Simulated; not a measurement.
# CdS: how well the lattice conducts heat

Greenockite (CdS), hexagonal, space group P6₃mc (No. 186), with a = 4.074 Å and c = 6.639 Å. LDA force constants from the program, at the computed lattice constants; third-order terms from a 3 × 3 × 2 supercell, between atoms up to 4.9 Å apart, 15 × 15 × 7 phonon wavevectors.

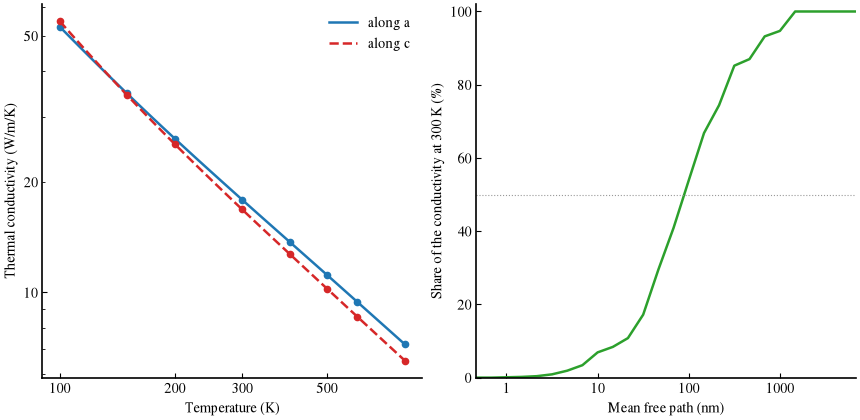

At 300 K the lattice conducts 18 W/m/K along a and 17 W/m/K along c. From 300 K up the conductivity along a falls as T to the power −0.93, close to the 1/T that scattering between three phonons gives. In the relaxation-time approximation half of the heat at 300 K is carried by phonons with mean free paths under 92 nm. A film or grain of 90 nm would therefore conduct clearly worse than the bulk. Steps at the longest paths come from the finite mesh of wavevectors. Three-phonon scattering and scattering by natural isotopes are included, solved beyond the relaxation-time approximation. Four-phonon processes, which would lower the values, aren't included, nor are surfaces and defects, which limit real samples at low temperature.

Cost of the run (finite-displacement phonons and thermal conductivity, LDA, CdS, 4 atoms in the unit cell, k-mesh 9×9×4, cutoff 420 eV, supercell 3×3×2, third-order supercell 3×3×2, dense mesh 15×15×7): 14 min of wall time on 1 × NVIDIA GB200 (shared by up to 2 runs) with 18 threads of Arm Neoverse V2, shared host.
